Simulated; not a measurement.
# B2 (singlet): PBE0, B3LYP over a scan of the distance B1–B2, cc-pVDZ

How well do these functionals follow the top wave-function level for B2 (singlet) over a scan of the distance B1–B2?

Program: an electronic-structure code, Gaussian basis. Level of theory: cc-pVDZ, all electrons in the functionals. These are calculated values, not measurements.

To be run: PBE0, B3LYP, at 1.315 Å; 1.507 Å; 1.641 Å; 1.792 Å; 1.981 Å; 2.265 Å; 2.684 Å; 3.031 Å; 3.555 Å; 4.336 Å; 5.481 Å.

29 further runs of the same task are left out: 6 for a known fault of the program, 19 that didn't finish, 4 set aside as unsound or not needed.

**1. The geometry**

The geometry derives from a PBE0/def2-TZVP stationary point (not a proven minimum). One bond is set to the value named and the two fragments are kept rigid.

2 atoms, charge 0, spin multiplicity 1.

Atoms are counted from 1 here; the program's logs count them from 0.

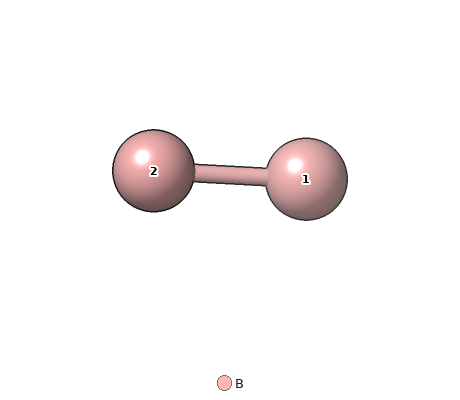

The geometry (boron pink); atoms are numbered from 1 in the order of the file.

No dispersion term is added. B3LYP takes the VWN-RPA correlation.

The geometry shown and the zero of energy belong to the point 1.641 Å. The yardstick, FCI, and other wave-function levels (R restricted, U unrestricted, valence and pair active spaces) come from earlier runs.

**2. PBE0, 1.315 Å**

Input file in.yaml:

```yaml
crystal:
  periodic: [false, false, false]
  atoms:
    - {symbol: B, position_ang: [0.000000, 0.000000, 0.000000]}
    - {symbol: B, position_ang: [0.000000, 0.000000, 1.315000]}
basis:
  gaussian: {orbitals: cc-pVDZ}
magnetization: {spin_polarized: true, initial_magnetization: 0}
hamiltonian: {xc: {name: PBE0}}
output: {forces: true, orbitals: {seedname: orbitals}}
```

The run is started by

```bash
> dft run in.yaml --threads 1 --pin off --events-out ev --progress --plain --max-ram 2393MiB
```

Standard output:

```text
Functional definition: PBE0
  name "PBE0"
  cite "Adamo & Barone, J. Chem. Phys. 110, 6158 (1999) doi:10.1063/1.478522"
  cite "Perdew, Burke & Ernzerhof, Phys. Rev. Lett. 77, 3865 (1996) doi:10.1103/PhysRevLett.77.3865"
  parent pbe
  parameter a = 0.25
  parameter kappa = 0.804
  parameter beta = 0.06672455060314922
  exchange = (1 - a)*pbe_x(kappa = kappa, mu = beta*pi^2/3) + a*exact_x
  correlation = pbe_c(beta = beta)
266 factors; integrals over basis functions are off by at most 1.0e-3 eV
mean field evaluation 1: about -1338.9227 eV, gradient 7.4e0 eV
mean field evaluation 2: about -1339.2520 eV, gradient 3.8e0 eV
mean field evaluation 4: about -1339.3866 eV, gradient 1.5e-2 eV
mean field evaluation 8: about -1339.3854 eV, gradient 2.4e-4 eV
mean field evaluation 16: about -1339.5254 eV, gradient 9.5e-1 eV
mean field evaluation 32: about -1339.9542 eV, gradient 2.5e-2 eV
mean field evaluation 64: about -1341.0378 eV, gradient 1.3e0 eV
mean field -1341.13149132 eV, -49.2856732544 hartree, gradient 1.4e-5 eV, S^2 1.843643; 11 other end points of the search recorded, 0 dependent functions left out
the calculation of the forces begins
reference -1341.13151072 eV, -49.2856739672 hartree; 5, 5 occupied and 23, 23 virtual orbitals, 266 factors
Total energy: -1341.13151072 eV, -49.2856739672 hartree
Atom 0 at     0.000000     0.000000     0.000000 Å, force     0.000000    -0.000000   -13.438800 eV/Å
Atom 1 at     0.000000     0.000000     1.315000 Å, force    -0.000000     0.000000    13.438800 eV/Å
Dipole moment:    -0.000000    -0.000000     0.000000 e Å
```

Run time: 1.4 s. Hardware: 1 thread of AMD EPYC 7B13, shared host.

From the report: ⟨S²⟩ of the determinant 1.844 (pure singlet: 0.00). The determinant is far from a pure spin state, so its energy mixes those of several spin states (harmless only where they are near-degenerate, as at dissociation).

**3. PBE0, 1.507 Å**

Input file in.yaml:

```yaml
crystal:
  periodic: [false, false, false]
  atoms:
    - {symbol: B, position_ang: [0.000000, 0.000000, 0.000000]}
    - {symbol: B, position_ang: [0.000000, 0.000000, 1.507000]}
basis:
  gaussian: {orbitals: cc-pVDZ}
magnetization: {spin_polarized: true, initial_magnetization: 0}
hamiltonian: {xc: {name: PBE0}}
output: {orbitals: {seedname: orbitals}}
```

Launched as before.

Standard output, cut to the lines that bear on the results:

```text
Functional definition: PBE0
  name "PBE0"
  cite "Adamo & Barone, J. Chem. Phys. 110, 6158 (1999) doi:10.1063/1.478522"
  cite "Perdew, Burke & Ernzerhof, Phys. Rev. Lett. 77, 3865 (1996) doi:10.1103/PhysRevLett.77.3865"
  parent pbe
[...]
266 factors; integrals over basis functions are off by at most 1.3e-3 eV
[...]
mean field -1342.49144555 eV, -49.3356506507 hartree, gradient 1.7e-5 eV, S^2 1.738397; 13 other end points of the search recorded, 0 dependent functions left out
reference -1342.49146463 eV, -49.3356513516 hartree; 5, 5 occupied and 23, 23 virtual orbitals, 266 factors
Total energy: -1342.49146463 eV, -49.3356513516 hartree
```

Run time: 1.4 s. Hardware: 1 thread of AMD EPYC 7B13, shared host.

From the report: ⟨S²⟩ of the determinant 1.738 (pure singlet: 0.00). The determinant is far from a pure spin state, so its energy mixes those of several spin states (harmless only where they are near-degenerate, as at dissociation).

**4. PBE0, 1.641 Å**

in.yaml, as its differences from that of step 3:

```diff
@@ -4,3 +4,3 @@
     - {symbol: B, position_ang: [0.000000, 0.000000, 0.000000]}
-    - {symbol: B, position_ang: [0.000000, 0.000000, 1.507000]}
+    - {symbol: B, position_ang: [0.000000, 0.000000, 1.640578]}
 basis:
```

Launched as before.

Standard output, cut to the lines that bear on the results:

```text
Functional definition: PBE0
  name "PBE0"
  cite "Adamo & Barone, J. Chem. Phys. 110, 6158 (1999) doi:10.1063/1.478522"
  cite "Perdew, Burke & Ernzerhof, Phys. Rev. Lett. 77, 3865 (1996) doi:10.1103/PhysRevLett.77.3865"
  parent pbe
[...]
266 factors; integrals over basis functions are off by at most 1.4e-3 eV
[...]
mean field -1342.53046743 eV, -49.3370846782 hartree, gradient 1.9e-5 eV, S^2 1.638286; 15 other end points of the search recorded, 0 dependent functions left out
reference -1342.53048663 eV, -49.3370853840 hartree; 5, 5 occupied and 23, 23 virtual orbitals, 266 factors
Total energy: -1342.53048663 eV, -49.3370853840 hartree
```

Wall time 2 s (1 thread of AMD EPYC 7B13, shared host).

From the report: ⟨S²⟩ of the determinant 1.638 (pure singlet: 0.00). The determinant is far from a pure spin state, so its energy mixes those of several spin states (harmless only where they are near-degenerate, as at dissociation).

**5. PBE0, 1.792 Å**

in.yaml, as its differences from that of step 4:

```diff
@@ -4,3 +4,3 @@
     - {symbol: B, position_ang: [0.000000, 0.000000, 0.000000]}
-    - {symbol: B, position_ang: [0.000000, 0.000000, 1.640578]}
+    - {symbol: B, position_ang: [0.000000, 0.000000, 1.792000]}
 basis:
```

Same command.

Standard output, cut to the lines that bear on the results:

```text
Functional definition: PBE0
  name "PBE0"
  cite "Adamo & Barone, J. Chem. Phys. 110, 6158 (1999) doi:10.1063/1.478522"
  cite "Perdew, Burke & Ernzerhof, Phys. Rev. Lett. 77, 3865 (1996) doi:10.1103/PhysRevLett.77.3865"
  parent pbe
[...]
266 factors; integrals over basis functions are off by at most 1.2e-3 eV
[...]
mean field -1342.23691092 eV, -49.3262966753 hartree, gradient 3.1e-6 eV, S^2 1.107614; 20 other end points of the search recorded, 0 dependent functions left out
reference -1342.23692920 eV, -49.3262973472 hartree; 5, 5 occupied and 23, 23 virtual orbitals, 266 factors
Total energy: -1342.23692920 eV, -49.3262973472 hartree
```

Wall time 3.4 s (1 thread of AMD EPYC 7B13, shared host).

From the report: ⟨S²⟩ of the determinant 1.108 (pure singlet: 0.00). The determinant is far from a pure spin state, so its energy mixes those of several spin states (harmless only where they are near-degenerate, as at dissociation).

From 1.641 Å: +6.8 kcal/mol.

**6. PBE0, 1.981 Å**

in.yaml, as its differences from that of step 5:

```diff
@@ -4,3 +4,3 @@
     - {symbol: B, position_ang: [0.000000, 0.000000, 0.000000]}
-    - {symbol: B, position_ang: [0.000000, 0.000000, 1.792000]}
+    - {symbol: B, position_ang: [0.000000, 0.000000, 1.981000]}
 basis:
```

The command is unchanged.

Standard output, cut to the lines that bear on the results:

```text
Functional definition: PBE0
  name "PBE0"
  cite "Adamo & Barone, J. Chem. Phys. 110, 6158 (1999) doi:10.1063/1.478522"
  cite "Perdew, Burke & Ernzerhof, Phys. Rev. Lett. 77, 3865 (1996) doi:10.1103/PhysRevLett.77.3865"
  parent pbe
[...]
268 factors; integrals over basis functions are off by at most 1.1e-3 eV
[...]
mean field -1342.01648029 eV, -49.3181959992 hartree, gradient 4.2e-6 eV, S^2 1.099703; 12 other end points of the search recorded, 0 dependent functions left out
reference -1342.01649939 eV, -49.3181967010 hartree; 5, 5 occupied and 23, 23 virtual orbitals, 268 factors
Total energy: -1342.01649939 eV, -49.3181967010 hartree
```

Wall time 1.8 s (1 thread of AMD EPYC 7B13, shared host).

From the report: ⟨S²⟩ of the determinant 1.100 (pure singlet: 0.00). The determinant is far from a pure spin state, so its energy mixes those of several spin states (harmless only where they are near-degenerate, as at dissociation).

From 1.641 Å: +11.9 kcal/mol.

**7. PBE0, 2.265 Å**

Input file in.yaml:

```yaml
crystal:
  periodic: [false, false, false]
  atoms:
    - {symbol: B, position_ang: [0.000000, 0.000000, 0.000000]}
    - {symbol: B, position_ang: [0.000000, 0.000000, 2.265000]}
basis:
  gaussian: {orbitals: cc-pVDZ}
magnetization: {spin_polarized: true, initial_magnetization: 0}
hamiltonian: {xc: {name: PBE0}}
output: {forces: true, orbitals: {seedname: orbitals}}
```

Launched as before.

Standard output, cut to the lines that bear on the results:

```text
Functional definition: PBE0
  name "PBE0"
  cite "Adamo & Barone, J. Chem. Phys. 110, 6158 (1999) doi:10.1063/1.478522"
  cite "Perdew, Burke & Ernzerhof, Phys. Rev. Lett. 77, 3865 (1996) doi:10.1103/PhysRevLett.77.3865"
  parent pbe
[...]
266 factors; integrals over basis functions are off by at most 1.7e-3 eV
[...]
mean field -1341.47198716 eV, -49.2981862456 hartree, gradient 9.1e-6 eV, S^2 1.026611; 11 other end points of the search recorded, 0 dependent functions left out
[...]
reference -1341.47200660 eV, -49.2981869602 hartree; 5, 5 occupied and 23, 23 virtual orbitals, 266 factors
Total energy: -1341.47200660 eV, -49.2981869602 hartree
Atom 0 at     0.000000     0.000000     0.000000 Å, force     0.000000     0.000000     2.010676 eV/Å
Atom 1 at     0.000000     0.000000     2.265000 Å, force    -0.000000    -0.000000    -2.010676 eV/Å
Dipole moment:    -0.000000    -0.000000     0.000000 e Å
```

Run time: 1.4 s. Hardware: 1 thread of AMD EPYC 7B13, shared host.

From the report: ⟨S²⟩ of the determinant 1.027 (pure singlet: 0.00). The determinant is far from a pure spin state, so its energy mixes those of several spin states (harmless only where they are near-degenerate, as at dissociation).

From 1.641 Å: +24.4 kcal/mol.

**8. PBE0, 2.684 Å**

Input file in.yaml:

```yaml
crystal:
  periodic: [false, false, false]
  atoms:
    - {symbol: B, position_ang: [0.000000, 0.000000, 0.000000]}
    - {symbol: B, position_ang: [0.000000, 0.000000, 2.684000]}
basis:
  gaussian: {orbitals: cc-pVDZ}
magnetization: {spin_polarized: true, initial_magnetization: 0}
hamiltonian: {xc: {name: PBE0}}
output: {orbitals: {seedname: orbitals}}
```

Launched as before.

Standard output, cut to the lines that bear on the results:

```text
Functional definition: PBE0
  name "PBE0"
  cite "Adamo & Barone, J. Chem. Phys. 110, 6158 (1999) doi:10.1063/1.478522"
  cite "Perdew, Burke & Ernzerhof, Phys. Rev. Lett. 77, 3865 (1996) doi:10.1103/PhysRevLett.77.3865"
  parent pbe
[...]
266 factors; integrals over basis functions are off by at most 1.2e-3 eV
[...]
mean field -1340.67445579 eV, -49.2688775087 hartree, gradient 2.8e-6 eV, S^2 0.910616; 9 other end points of the search recorded, 0 dependent functions left out
reference -1340.67447683 eV, -49.2688782817 hartree; 5, 5 occupied and 23, 23 virtual orbitals, 266 factors
Total energy: -1340.67447683 eV, -49.2688782817 hartree
```

It took 0.96 s on 1 thread of AMD EPYC 7B13, shared host.

From the report: ⟨S²⟩ of the determinant 0.911 (pure singlet: 0.00). The determinant is far from a pure spin state, so its energy mixes those of several spin states (harmless only where they are near-degenerate, as at dissociation).

From 1.641 Å: +42.8 kcal/mol.

Orbitals, density, ELF and potential are computed afterwards from the orbital file.

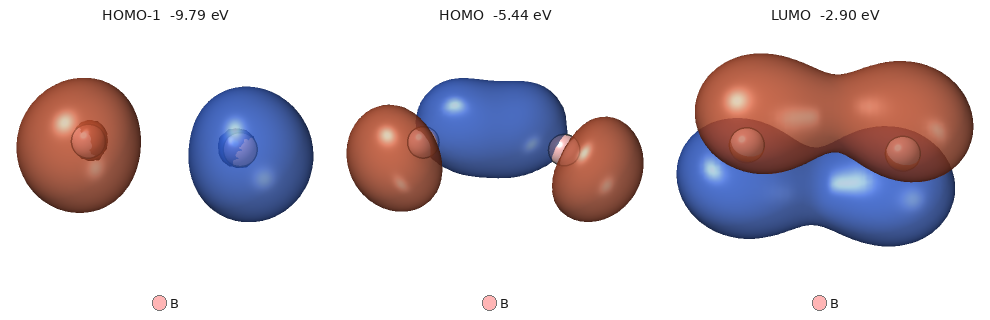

PBE0/cc-pVDZ orbitals (alpha spin) near the gap, drawn at the value that encloses 70 % of each; the two colours are the two signs.

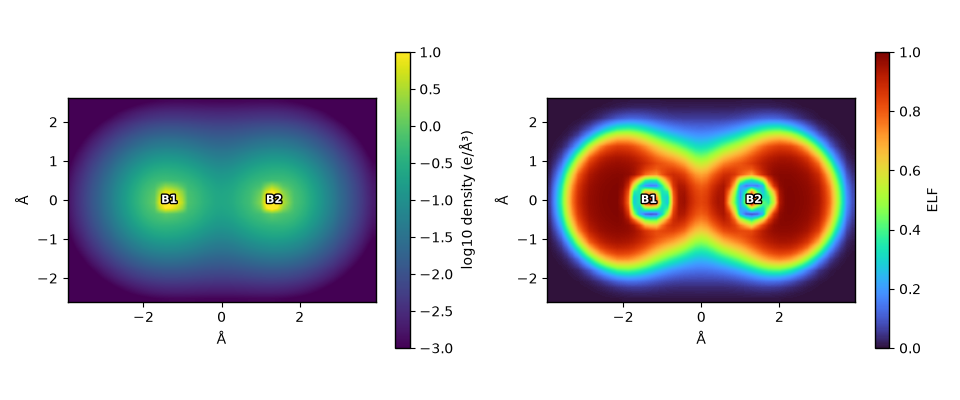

Density (left) and ELF (right) in a plane through or near 2 of the atoms.

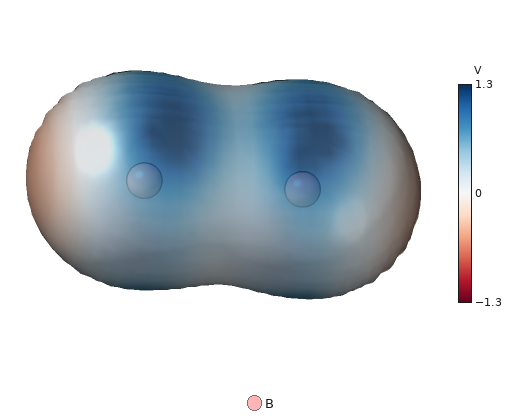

The potential that a unit positive charge feels on the 0.002 e/bohr³ surface, from -0.43 to 1.30 V.

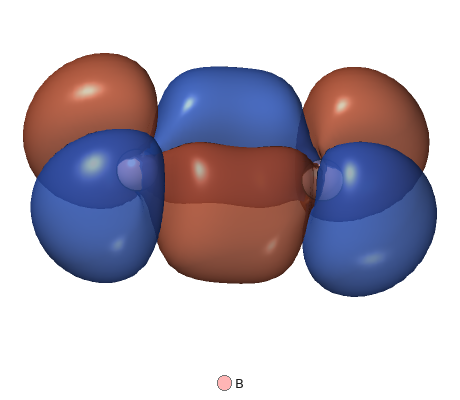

Spin density at ±0.01 e/Å³ (alpha excess blue, beta excess red).

**9. PBE0, 3.031 Å**

Input file in.yaml:

```yaml
crystal:
  periodic: [false, false, false]
  atoms:
    - {symbol: B, position_ang: [0.000000, 0.000000, 0.000000]}
    - {symbol: B, position_ang: [0.000000, 0.000000, 3.031000]}
basis:
  gaussian: {orbitals: cc-pVDZ}
magnetization: {spin_polarized: true, initial_magnetization: 0}
hamiltonian: {xc: {name: PBE0}}
output: {forces: true, orbitals: {seedname: orbitals}}
```

Launched as before.

Standard output, cut to the lines that bear on the results:

```text
Functional definition: PBE0
  name "PBE0"
  cite "Adamo & Barone, J. Chem. Phys. 110, 6158 (1999) doi:10.1063/1.478522"
  cite "Perdew, Burke & Ernzerhof, Phys. Rev. Lett. 77, 3865 (1996) doi:10.1103/PhysRevLett.77.3865"
  parent pbe
[...]
266 factors; integrals over basis functions are off by at most 1.3e-3 eV
[...]
mean field -1340.13704493 eV, -49.2491280236 hartree, gradient 6.0e-6 eV, S^2 0.903010; 12 other end points of the search recorded, 0 dependent functions left out
[...]
reference -1340.13706733 eV, -49.2491288469 hartree; 5, 5 occupied and 23, 23 virtual orbitals, 266 factors
Total energy: -1340.13706733 eV, -49.2491288469 hartree
Atom 0 at     0.000000     0.000000     0.000000 Å, force     0.000002    -0.000001     1.121114 eV/Å
Atom 1 at     0.000000     0.000000     3.031000 Å, force    -0.000002     0.000001    -1.121114 eV/Å
Dipole moment:     0.000000    -0.000000     0.000000 e Å
```

Run time: 1.5 s. Hardware: 1 thread of AMD EPYC 7B13, shared host.

From the report: ⟨S²⟩ of the determinant 0.903 (pure singlet: 0.00). The determinant is far from a pure spin state, so its energy mixes those of several spin states (harmless only where they are near-degenerate, as at dissociation).

From 1.641 Å: +55.2 kcal/mol.

**10. PBE0, 3.555 Å**

Input file in.yaml:

```yaml
crystal:
  periodic: [false, false, false]
  atoms:
    - {symbol: B, position_ang: [0.000000, 0.000000, 0.000000]}
    - {symbol: B, position_ang: [0.000000, 0.000000, 3.555000]}
basis:
  gaussian: {orbitals: cc-pVDZ}
magnetization: {spin_polarized: true, initial_magnetization: 0}
hamiltonian: {xc: {name: PBE0}}
output: {orbitals: {seedname: orbitals}}
```

Same command.

Standard output, cut to the lines that bear on the results:

```text
Functional definition: PBE0
  name "PBE0"
  cite "Adamo & Barone, J. Chem. Phys. 110, 6158 (1999) doi:10.1063/1.478522"
  cite "Perdew, Burke & Ernzerhof, Phys. Rev. Lett. 77, 3865 (1996) doi:10.1103/PhysRevLett.77.3865"
  parent pbe
[...]
266 factors; integrals over basis functions are off by at most 3.5e-4 eV
[...]
mean field -1339.81896570 eV, -49.2374388277 hartree, gradient 4.0e-6 eV, S^2 0.967192; 14 other end points of the search recorded, 0 dependent functions left out
reference -1339.81898947 eV, -49.2374397011 hartree; 5, 5 occupied and 23, 23 virtual orbitals, 266 factors
Total energy: -1339.81898947 eV, -49.2374397011 hartree
```

Wall time 2.6 s (1 thread of AMD EPYC 7B13, shared host).

From the report: ⟨S²⟩ of the determinant 0.967 (pure singlet: 0.00). The determinant is far from a pure spin state, so its energy mixes those of several spin states (harmless only where they are near-degenerate, as at dissociation).

From 1.641 Å: +62.5 kcal/mol.

**11. PBE0, 4.336 Å**

in.yaml, as its differences from that of step 10:

```diff
@@ -4,3 +4,3 @@
     - {symbol: B, position_ang: [0.000000, 0.000000, 0.000000]}
-    - {symbol: B, position_ang: [0.000000, 0.000000, 3.555000]}
+    - {symbol: B, position_ang: [0.000000, 0.000000, 4.336000]}
 basis:
```

Same command.

Standard output, cut to the lines that bear on the results:

```text
Functional definition: PBE0
  name "PBE0"
  cite "Adamo & Barone, J. Chem. Phys. 110, 6158 (1999) doi:10.1063/1.478522"
  cite "Perdew, Burke & Ernzerhof, Phys. Rev. Lett. 77, 3865 (1996) doi:10.1103/PhysRevLett.77.3865"
  parent pbe
[...]
266 factors; integrals over basis functions are off by at most 3.4e-4 eV
[...]
mean field -1339.70495868 eV, -49.2332491467 hartree, gradient 6.2e-6 eV, S^2 1.006567; 14 other end points of the search recorded, 0 dependent functions left out
reference -1339.70498490 eV, -49.2332501103 hartree; 5, 5 occupied and 23, 23 virtual orbitals, 266 factors
Total energy: -1339.70498490 eV, -49.2332501103 hartree
```

Run time: 6 s. Hardware: 1 thread of AMD EPYC 7B13, shared host.

From the report: ⟨S²⟩ of the determinant 1.007 (pure singlet: 0.00). The determinant is far from a pure spin state, so its energy mixes those of several spin states (harmless only where they are near-degenerate, as at dissociation).

From 1.641 Å: +65.2 kcal/mol.

**12. PBE0, 5.481 Å**

in.yaml, as its differences from that of step 11:

```diff
@@ -4,3 +4,3 @@
     - {symbol: B, position_ang: [0.000000, 0.000000, 0.000000]}
-    - {symbol: B, position_ang: [0.000000, 0.000000, 4.336000]}
+    - {symbol: B, position_ang: [0.000000, 0.000000, 5.481000]}
 basis:
```

The command is unchanged.

Standard output, cut to the lines that bear on the results:

```text
Functional definition: PBE0
  name "PBE0"
  cite "Adamo & Barone, J. Chem. Phys. 110, 6158 (1999) doi:10.1063/1.478522"
  cite "Perdew, Burke & Ernzerhof, Phys. Rev. Lett. 77, 3865 (1996) doi:10.1103/PhysRevLett.77.3865"
  parent pbe
[...]
266 factors; integrals over basis functions are off by at most 4.4e-4 eV
[...]
mean field -1339.67415576 eV, -49.2321171603 hartree, gradient 1.7e-6 eV, S^2 1.006458; 16 other end points of the search recorded, 0 dependent functions left out
reference -1339.67418384 eV, -49.2321181925 hartree; 5, 5 occupied and 23, 23 virtual orbitals, 266 factors
Total energy: -1339.67418384 eV, -49.2321181925 hartree
```

It took 5.5 s on 1 thread of AMD EPYC 7B13, shared host.

From the report: ⟨S²⟩ of the determinant 1.006 (pure singlet: 0.00). The determinant is far from a pure spin state, so its energy mixes those of several spin states (harmless only where they are near-degenerate, as at dissociation).

From 1.641 Å: +65.9 kcal/mol.

The fields below are evaluated on a grid from the run's orbitals.

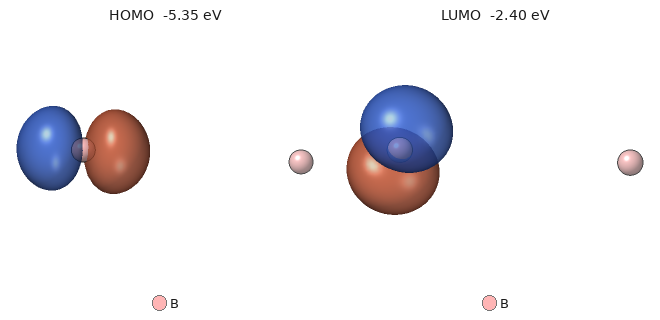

Frontier orbitals at PBE0/cc-pVDZ (alpha spin); each surface holds 70 % of the orbital's density, blue and red mark the sign.

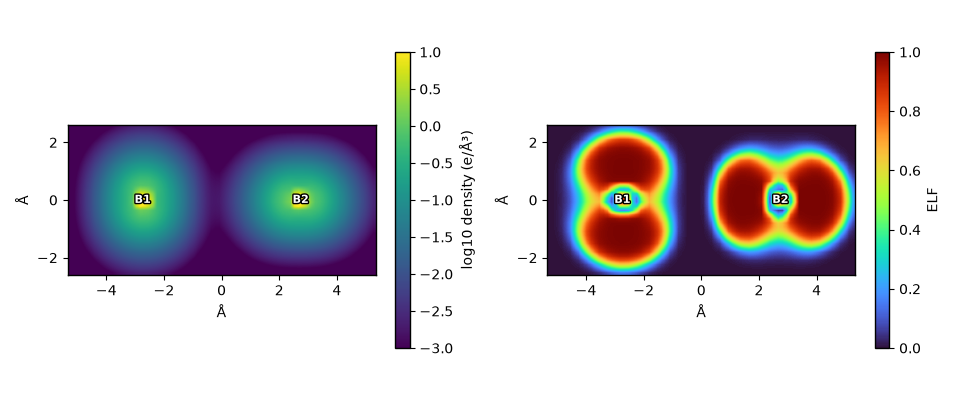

Density (left) and ELF (right) in a plane through or near 2 of the atoms.

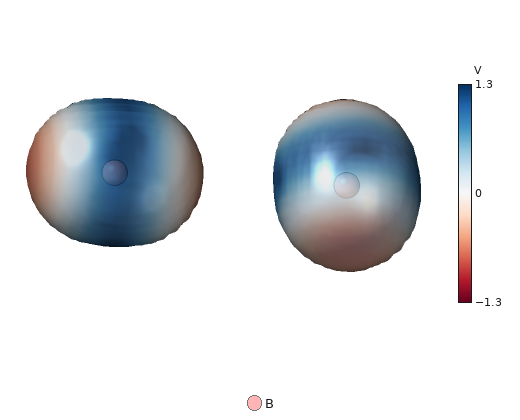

Electrostatic potential on the surface of density 0.002 e/bohr³; red is low, blue high. It runs from -0.74 to 1.30 V.

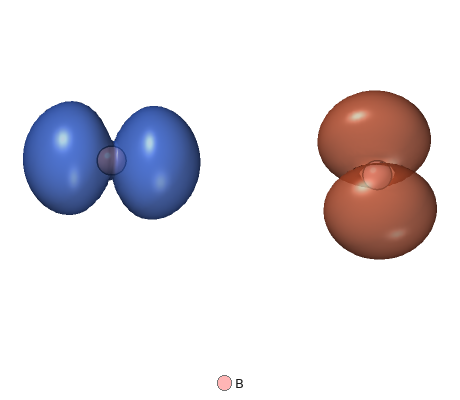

Spin density at ±0.02 e/Å³ (alpha excess blue, beta excess red).

**13. B3LYP, 1.315 Å**

Input file in.yaml:

```yaml
crystal:
  periodic: [false, false, false]
  atoms:
    - {symbol: B, position_ang: [0.000000, 0.000000, 0.000000]}
    - {symbol: B, position_ang: [0.000000, 0.000000, 1.315000]}
basis:
  gaussian: {orbitals: cc-pVDZ}
magnetization: {spin_polarized: true, initial_magnetization: 0}
hamiltonian: {xc: {name: B3LYP}}
```

Same command.

Standard output, cut to the lines that bear on the results:

```text
Functional definition: B3LYP
  name "B3LYP"
  cite "Stephens, Devlin, Chabalowski & Frisch, J. Phys. Chem. 98, 11623 (1994) doi:10.1021/j100096a001"
  cite "Becke, Phys. Rev. A 38, 3098 (1988) doi:10.1103/PhysRevA.38.3098"
  cite "Lee, Yang & Parr, Phys. Rev. B 37, 785 (1988) doi:10.1103/PhysRevB.37.785"
  cite "Vosko, Wilk & Nusair, Can. J. Phys. 58, 1200 (1980) doi:10.1139/p80-159"
[...]
266 factors; integrals over basis functions are off by at most 1.0e-3 eV
[...]
mean field -1343.22012028 eV, -49.3624289528 hartree, gradient 1.7e-5 eV, S^2 1.807723; 18 other end points of the search recorded, 0 dependent functions left out
reference -1343.22027858 eV, -49.3624347703 hartree; 5, 5 occupied and 23, 23 virtual orbitals, 266 factors
Total energy: -1343.22027858 eV, -49.3624347703 hartree
```

Wall time 2.4 s (1 thread of AMD EPYC 7B13, shared host).

From the report: ⟨S²⟩ of the determinant 1.808 (pure singlet: 0.00). The determinant is far from a pure spin state, so its energy mixes those of several spin states (harmless only where they are near-degenerate, as at dissociation).

[end of part 1 of 2]
